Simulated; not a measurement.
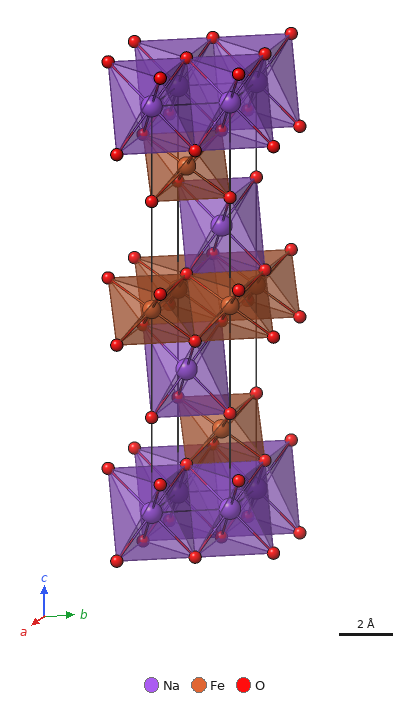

The input geometry (polyhedral view of the cell 3 times as large as that of the calculation, set on its symmetry axes, seen slightly off an axis; polyhedra are completed across the faces of the cell). An atom can appear more than once, as a periodic image.

**Single-point calculation, with input and output: NaFeO$_{2}$**

NaFeO$_{2}$ (R-3m, 4 atoms in the cell), computed with DFT, LDA, plane waves, PAW, Ueff = 4 eV on Fe d, spin-polarised.

The structure derives from an entry of the Crystallography Open Database.

Input file:
```yaml
crystal:
  lattice:
    - [1.50792781532, 0.8706025300768, 5.32151580984]
    - [-1.50792781532, 0.8706025300768, 5.32151580984]
    - [-4.496855267776e-33, -1.741205060204, 5.321515809832]
  atoms:
    - { symbol: Na, position: [-3.402151127545e-21, -3.402151127536e-21, -3.402151109338e-21] }
    - { symbol: Fe, position: [0.5, 0.5, 0.5], spin: 5.0 }
    - { symbol: O, position: [0.2342742234676, 0.2342742234676, 0.2342742234676] }
    - { symbol: O, position: [0.7657257765324, 0.7657257765324, 0.7657257765324] }
basis:
  ecutwfc: 420
  ecutrho_ratio: 4
  xc_grid: 4
kpoints:
  mp_grid: { grid: [10, 10, 10] }
hamiltonian:
  xc: lda
  hubbard: { sites: [{ species: Fe, l: d, u_eff: 4.0 }] }
scf:
  occupations: { method: gaussian, width: 0.05 }
  n_extra_bands: 16
output:
  forces: true
  stress: true
magnetization:
  spin_polarized: true
```

Machine: 4 threads of Intel Xeon @ 2.50GHz (Skylake/Cascade Lake), 32 GiB of memory available, shared host.

Launch command:
```bash
dft run input.yaml --threads 4 --pin off --max-ram 9216MiB --backend cpu --events-out ev --progress --plain --runs-dir out
```

What the program printed:
```
Warning: where an SCF of this run starts from atoms to list the orders of its open shells, Fe (site 1, from 0) starts with 4.00 μB on its 3d shell, in the place of the 5.00 μB that the deck gives it: its open shells can hold no more by Hund's first rule. To start from spheres of the given moment, type scf.initial_density.shell_occupations: []
basis.fft_grid_basis auto: the FFT boxes are laid along the combinations [[1, 0, -1], [0, 1, -1], [0, 0, 1]] of the cell's own vectors, 3.016, 3.016 and 5.599 Å long. The dense box has 24×24×40 points. Along the cell's own vectors, as sized, it would have 40×40×40, 2.78 times as many. Of the 12 symmetry operations that the crystal satisfies within crystal.symmetry.tolerance (time reversal apart; of a slab, those that keep its plane) the dense box along the cell's own vectors carries 12, and the one as laid loses 8 of those. basis.fft_grid_basis: typed keeps the cell's own vectors: state it where this run's energies or levels are differenced outside the engine with another run's, or held beside a run that keeps those vectors.
Na: projections on atomic orbitals take those of the free atom [He] 2s2 2p6 3s1, of charge +0.00 (hamiltonian.pseudopotentials.projection_atoms); the dataset's partial waves leave at most 1.8e-8 of an orbital's norm unspanned inside its sphere
Fe: projections on atomic orbitals take those of the free atom [Ne] 3s2 3p6 3d6 4s2, of charge +0.00 (hamiltonian.pseudopotentials.projection_atoms); the dataset's partial waves leave at most 1.1e-6 of an orbital's norm unspanned inside its sphere
O: projections on atomic orbitals take those of the free atom [He] 2s2 2p4, of charge +0.00 (hamiltonian.pseudopotentials.projection_atoms); the dataset's partial waves leave at most 1.9e-8 of an orbital's norm unspanned inside its sphere
scf.n_extra_bands = 16 over 19 filled bands (N_el = 37.0): the run solves 35 bands
Engine: dft, x86_64-unknown-linux-gnu
Pseudopotentials: kind: paw
Pseudopotential: Na, paw, valence charge 9, recommended cutoff 420 eV (normal), Na.paw
Pseudopotential: Fe, paw, valence charge 16, recommended cutoff 420 eV (normal), Fe.paw
Pseudopotential: O, paw, valence charge 6, recommended cutoff 420 eV (normal), O.paw
Functional definition: SPW92
  exchange = slater_x
  correlation = pw_c
Crystal: 4 atoms, lattice volume = 41.917 Å³
Basis set: ecut = 420 eV, 803 PW (Γ), FFT grids on a1−a3, a2−a3, a3, exchange–correlation on 96×96×160 points (64 copies of the dense FFT grid, shifted against one another)
Bands: 35, of which v1, the nominal top of the filled ones, is band 19 counted from 1 (18 counted from 0)
Symmetry: 12 space group operations
Space group: R-3m (ITA 166), of the structure as read, at distance tolerance 3.5e-5 Å
Magnetic group: BNS 166.97 (UNI 1327), of the structure as read, at distance tolerance 3.5e-5 Å
k-points: 116 of 1000
Non-local potential: Na, projectors of the file, l = 0: 3, l = 1: 2, l = 2: 1
Non-local potential: Fe, projectors of the file, l = 0: 3, l = 1: 2, l = 2: 3, l = 3: 1
Non-local potential: O, projectors of the file, l = 0: 2, l = 1: 2, l = 2: 1
PAW form: soft (Blöchl's): semilocal exchange-correlation on the pseudo side does not see the compensation charge
PAW frozen core: Na, regenerated for the run's functional, and the local potential with it (the file was generated under x = pbe(κ = 0.804, μ = 0.2195149727645171), c = pbe(β = 0.06672455060314922))
PAW frozen core: Fe, regenerated for the run's functional, and the local potential with it (the file was generated under x = pbe(κ = 0.804, μ = 0.2195149727645171), c = pbe(β = 0.06672455060314922))
PAW frozen core: O, regenerated for the run's functional, and the local potential with it (the file was generated under x = pbe(κ = 0.804, μ = 0.2195149727645171), c = pbe(β = 0.06672455060314922))
PAW one-centre angular grid: Na, 110 points (default); XC on 64 Gauss nodes
PAW one-centre angular grid: Fe, 590 points (default); XC on 64 Gauss nodes
PAW one-centre angular grid: O, 110 points (default); XC on 64 Gauss nodes
Initial density: superposition of atomic densities (chi_scale 0.1, normalization cell, long waves kept (reshape's long-wave potential 0.11 eV rms))
Starting moments: Σ|m| = 5 μB on 1 of 4 sites
Initial wavefunctions: pseudopotential atomic-orbital guess
Functional: x = slater, c = lda
SCF iter   1: F=—  HF=-6996.091686 eV  |F-HF|=—  |Δ(HF+E_count)|=         —  Δρ=5.34e-2 (↑3.38e-2 ↓5.34e-2)  dr2=2.21e0  dr2_m=2.36e-1  M=5.000 μB ∫|m|=5.000 μB  β_m=0.30  ethr=3.10e-3  ⟨swp⟩=5.4  Hψ=34850  notcnv=0  defer=206
preconditioner: auto → none  [insulator: Δε(μ)=0.599 eV  Ē_g=24.776 eV  σ=0.050 eV  W_gap=1.00  n_scr=16 (ndim 8)  ℏωp=29.8 eV  f_vac=0.000  D(μ)=0.00/eV (n_scr^D=0)  ε∞_Penn≈2.4]
SCF iter   2: F=—  HF=-6995.634825 eV  |F-HF|=—  |Δ(HF+E_count)|=   4.57e-1  Δρ=3.09e-2 (↑2.35e-2 ↓3.09e-2)  dr2=4.21e-1  dr2_m=1.61e-1  M=5.000 μB ∫|m|=5.000 μB  β_m=0.30  ethr=3.10e-3  ⟨swp⟩=2.5  Hψ=13301  notcnv=0  defer=2437
SCF iter   3: F=—  HF=-6995.674763 eV  |F-HF|=—  |Δ(HF+E_count)|=   3.99e-2  Δρ=2.21e-2 (↑1.66e-2 ↓2.21e-2)  dr2=6.11e-2  dr2_m=1.21e-1  M=5.000 μB ∫|m|=5.000 μB  β_m=0.30  ethr=1.14e-3  ⟨swp⟩=2.2  Hψ=10331  notcnv=0  defer=2437
SCF iter   4: F=—  HF=-6995.753655 eV  |F-HF|=—  |Δ(HF+E_count)|=   7.89e-2  Δρ=1.45e-2 (↑1.45e-2 ↓1.31e-2)  dr2=1.40e-2  dr2_m=6.65e-2  M=5.000 μB ∫|m|=5.000 μB  β_m=0.30  ethr=1.65e-4  ⟨swp⟩=2.0  Hψ=10663  notcnv=0  defer=2437
SCF iter   5: F=—  HF=-6995.792136 eV  |F-HF|=—  |Δ(HF+E_count)|=   3.85e-2  Δρ=1.25e-2 (↑1.01e-2 ↓1.25e-2)  dr2=3.98e-3  dr2_m=4.79e-2  M=5.000 μB ∫|m|=5.000 μB  β_m=0.30  ethr=3.79e-5  ⟨swp⟩=2.1  Hψ=9320  notcnv=0  defer=2442
SCF iter   6: F=—  HF=-6995.813279 eV  |F-HF|=—  |Δ(HF+E_count)|=   2.11e-2  Δρ=8.44e-3 (↑8.33e-3 ↓8.44e-3)  dr2=1.91e-4  dr2_m=2.69e-2  M=5.000 μB ∫|m|=5.000 μB  β_m=0.30  ethr=1.07e-5  ⟨swp⟩=2.0  Hψ=10262  notcnv=0  defer=2442
SCF iter   7: F=—  HF=-6995.824374 eV  |F-HF|=—  |Δ(HF+E_count)|=   1.11e-2  Δρ=6.91e-3 (↑6.45e-3 ↓6.91e-3)  dr2=2.59e-4  dr2_m=1.71e-2  M=5.000 μB ∫|m|=5.000 μB  β_m=0.30  ethr=5.16e-7  ⟨swp⟩=2.0  Hψ=9958  notcnv=0  defer=2442
Mixer restart at iter 7: flushing history
spin-set hold released at iteration 7 (site moments contracting): the magnetisation degrees of freedom join the quasi-Newton model from the next iteration; the mixer history was flushed
SCF iter   8: F=—  HF=-6995.830672 eV  |F-HF|=—  |Δ(HF+E_count)|=   6.30e-3  Δρ=5.48e-3 (↑5.07e-3 ↓5.48e-3)  dr2=2.27e-4  dr2_m=1.07e-2  M=5.000 μB ∫|m|=5.000 μB  β_m=0.65  ethr=5.16e-7  ⟨swp⟩=2.0  Hψ=9030  notcnv=0  defer=2442
SCF iter   9: F=—  HF=-6995.839264 eV  |F-HF|=—  |Δ(HF+E_count)|=   8.59e-3  Δρ=5.05e-4 (↑5.05e-4 ↓2.55e-4)  dr2=1.36e-4  dr2_m=2.02e-5  M=5.000 μB ∫|m|=5.000 μB  β_m=0.74  ethr=5.16e-7  ⟨swp⟩=2.9  Hψ=12174  notcnv=0  defer=2442
SCF iter  10: F=—  HF=-6995.839571 eV  |F-HF|=—  |Δ(HF+E_count)|=   3.07e-4  Δρ=1.57e-3 (↑4.65e-4 ↓1.57e-3)  dr2=1.67e-3  dr2_m=1.30e-4  M=5.000 μB ∫|m|=5.000 μB  β_m=0.49  ethr=3.66e-7  ⟨swp⟩=2.0  Hψ=13347  notcnv=0  defer=2452  recentre
SCF iter  11: F=—  HF=-6995.839279 eV  |F-HF|=—  |Δ(HF+E_count)|=   2.92e-4  Δρ=7.22e-5 (↑7.22e-5 ↓4.53e-5)  dr2=1.99e-6  dr2_m=9.01e-7  M=5.000 μB ∫|m|=5.000 μB  β_m=0.62  ethr=3.66e-7  ⟨swp⟩=2.0  Hψ=10624  notcnv=0  defer=2452
SCF iter  12: F=—  HF=-6995.839280 eV  |F-HF|=—  |Δ(HF+E_count)|=   9.74e-7  Δρ=2.50e-5 (↑9.42e-6 ↓2.50e-5)  dr2=1.48e-7  dr2_m=1.02e-7  M=5.000 μB ∫|m|=5.000 μB  β_m=0.69  ethr=5.38e-9  ⟨swp⟩=1.5  Hψ=7331  notcnv=0  defer=2452
SCF iter  13: F=—  HF=-6995.839280 eV  |F-HF|=—  |Δ(HF+E_count)|=   4.62e-8  Δρ=1.58e-5 (↑1.58e-5 ↓3.47e-6)  dr2=1.07e-7  dr2_m=2.02e-8  M=5.000 μB ∫|m|=5.000 μB  β_m=0.61  ethr=2.70e-10  ⟨swp⟩=3.5  Hψ=18293  notcnv=0
SCF iter  14: F=-6995.839280 eV  HF=-6995.839280 eV  |F-HF|=3.57e-10  |Δ(HF+E_count)|=   2.71e-8  Δρ=1.65e-6 (↑1.62e-6 ↓1.65e-6)  dr2=3.09e-10  dr2_m=8.93e-10  M=5.000 μB ∫|m|=5.000 μB  ethr=2.70e-10  ⟨swp⟩=3.0  Hψ=17632  notcnv=0
SCF 1 converged in 14 iterations: F = -6995.839280 eV  dr2 = 3.09e-10
  greatest PAW one-centre occupation: 1.004 electrons in one spin orbital (limit 2), on the Fe atom at site 1 (counted from 0), in its partial waves of l = 1
```

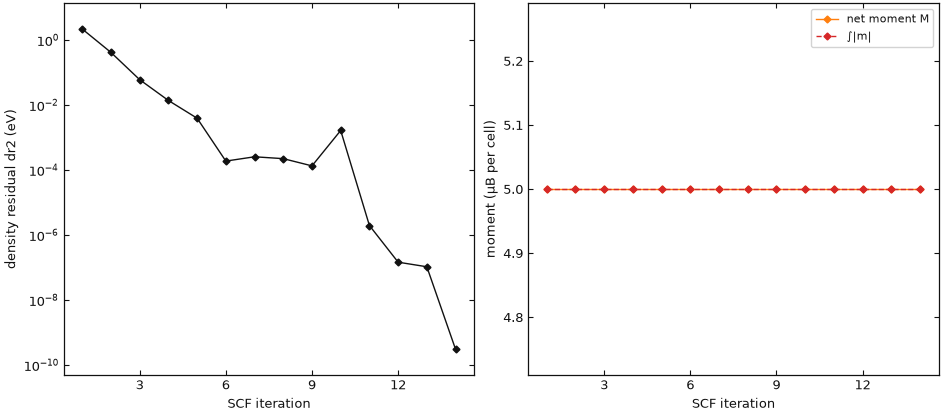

Convergence of the self-consistent field: density residual dr2 and magnetic moment against the SCF iteration. The residual comes down, with one marked jump up, by a factor of about 10, at step 10. The net moment stays at 5.0 μB per cell.

```
SCF converged after 14 iterations
Magnetization: 5.0000 μB (21.0000 up, 16.0000 down)
Absolute magnetization: 5.0001 μB (∫|ρ↑−ρ↓|, with the PAW one-centre terms)
Spin contamination: 0.0031 ħ² per cell (⟨S²⟩ above its minimum at these occupations)
Per-site moments (μB) at R_I (Å): [(0.008712623071239522, 0.9702722644450662), (3.911468604351233, 0.8450448320514685), (0.3334660519202508, 0.8450448320514689), (0.33346605192025114, 0.8450448320514685)]
Free energy (F): -6995.839280 eV
Harris-Foulkes:  -6995.839280 eV  (|F-HF|=3.57e-10)
Internal energy: -6995.839280 eV  (E = F + TS)
E sigma→0 (E₀):  -6995.839280 eV
Fermi energy:    9.366330 eV
--- Per-component energies (eV) ---
  E_band       = -539.051636
  E_kinetic    = 804.827985
  E_local      = -4490.355087  (includes V_loc(G=0)·N_el)
  E_nonlocal   = 445.970748
  E_hartree    = 1751.428745
  E_xc         = -297.763716
  E_vxc        = -384.435376  (∫ρ·V_xc dr)
  E_hubbard    = 1.362142  (on-site DFT+U / exact-exchange correction)
  E_vhub       = -8.999679  (the Hubbard potential's part of the band-sum identity)
  E_paw        = -1843.665690  (= ΣΔE_a)
  E_vpaw       = -408.922908  (= ΣTr[D̂ρ^β])
  E_aug_tail   = 0.005573  (compensation charges beyond the density's cutoff)
  E_ewald      = -3368.386249
  E_core_change = 0.736269  (= ΣΔE_core)
  E_smearing   = -0.000000  (= −TS)
  E_closure    = -0.000000  (closes the sum)
  Σ components = -6995.839280   (vs F -6995.839280, Δ=0.00e0)
--- Forces (eV/Å), atoms counted from 1 ---
  atom   1  Na    -0.00000000    -0.00000000    -0.00000000
  atom   2  Fe    -0.00000000    -0.00000000     0.00000000
  atom   3  O     -0.00000000     0.00000000    -0.00010242
  atom   4  O     -0.00000000    -0.00000000     0.00010242
  max |Σ_I F_I| component: 1.16e-18 eV/Å
--- Stress (GPa, compression-positive) ---
       -3.246159       0.000000      -0.000000
        0.000000      -3.246159      -0.000000
       -0.000000      -0.000000      -3.210257
  P = ⅓ Tr σ = -3.2342 GPa (-32.342 kbar)
Occupation matrices written to [file]
```

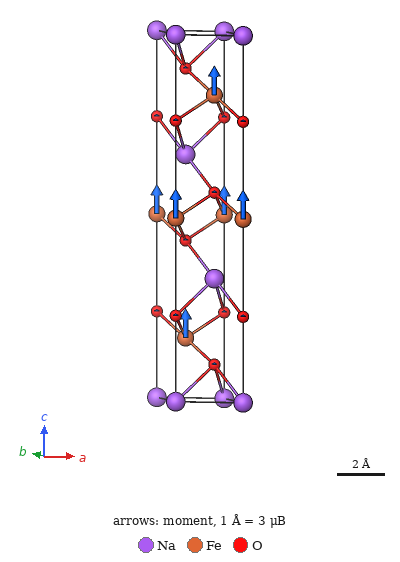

Magnetic moments of the sites as blue arrows (ball-and-stick view of the cell 3 times as large as that of the calculation, set on its symmetry axes, seen at an oblique angle); small moments hardly show. The run is collinear, so the axis drawn is arbitrary. Site moments: Fe2 (3.91 μB); O3, O4 (0.33 μB). They are counted near the atoms and needn't add up to the moment of the cell. Atoms are counted from 1 in the order of the input.

Summary:

| quantity | value |
| --- | --- |
| outcome | converged |
| space group (tolerance 0.01 Å) | R-3m (166) |
| electrons treated | 37 |
| free energy | −6995.8393 eV |
| Fermi energy | 9.366 eV |
| net moment of the cell | 5.00 μB |
| integrated absolute moment | 5.00 μB |
| pressure | −3.23 GPa |
| largest force (length of the vector) | under 0.001 eV/Å |
| wall time | 7.2 s (CPU time 25 s) |
| peak memory | 0.7 GiB |

Settings chosen away from the usual ones: basis.xc_grid = 4, scf.n_extra_bands = 16.
